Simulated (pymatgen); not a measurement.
# Powder pattern of CaSi

CaSi is orthorhombic, space group Cmcm (No. 63). What is shown is a simulation from the crystal structure: X-rays of 0.2066 Å, from 2° to 8°, kinematic theory, the atoms at rest. Lines under 0.5 % of the strongest are left out.

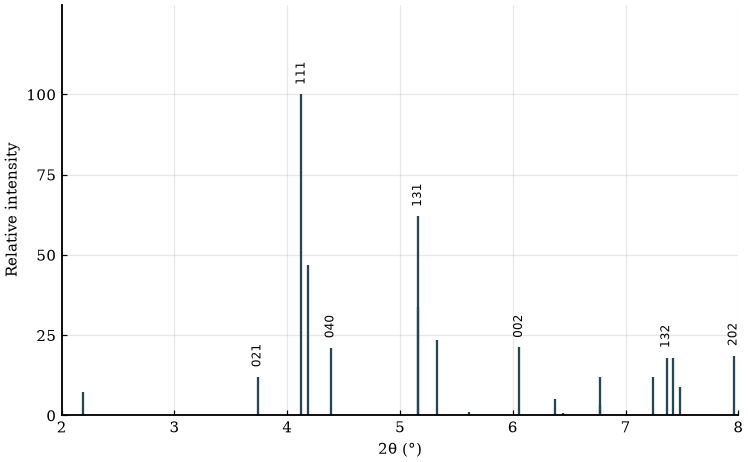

**What d belongs to the highest line, at 2θ = 4.13°?** d = λ / (2 sin θ) = 0.2066 / (2 × sin 2.065°) = 2.867 Å; the planes are (111).

**Where would the line at 5.16° stand with Cr Kα radiation (2.291 Å)?** The spacing stays at 2.295 Å, so sin θ = 2.291 / (2 × 2.295) = 0.4991 and 2θ = 59.9°.

Cost of the run (pymatgen, X-ray powder pattern, CaSi): 1.2 s of wall time on 1 thread of Arm Neoverse V2, shared host.
